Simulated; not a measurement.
# Phonon dispersion of K

K in the cubic space group Im3̄m; a = 5.282 Å. Frequencies computed with PBE by density-functional perturbation theory on 4 × 4 × 4 wavevectors (a plane-wave cutoff of 420 eV and 12 × 12 × 12 k-points), at the computed lattice constants. The density of states beside it is slightly smoothed.

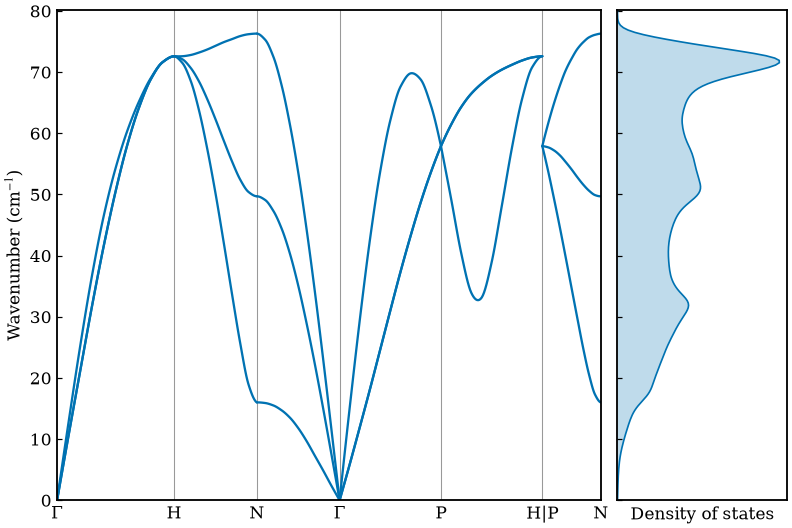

**Which of the acoustic branches coincide along a line from Γ?** Along Γ–P, for example, the two lowest branches coincide: they are the transverse acoustic pair, which reaches 57.9 cm⁻¹ at P.

**What is the highest frequency on the path, in cm⁻¹ and in meV?** 76.3 cm⁻¹, which is 9.5 meV.

**What do the slopes of the acoustic branches at Γ tell?** The slopes of the acoustic branches next to Γ give speeds of sound towards H of 1.7 km/s for the two transverse waves and 2.1 km/s for the longitudinal one.

**How many atoms does the primitive cell hold, judging by the number of branches?** One: there are 3 branches, three for each atom.

Run time: 78 s on 4 threads of Arm Neoverse V2, shared host (DFPT phonons, PBE, K, 1 atom, k-mesh 12×12×12, cutoff 420 eV, q-mesh 4×4×4).
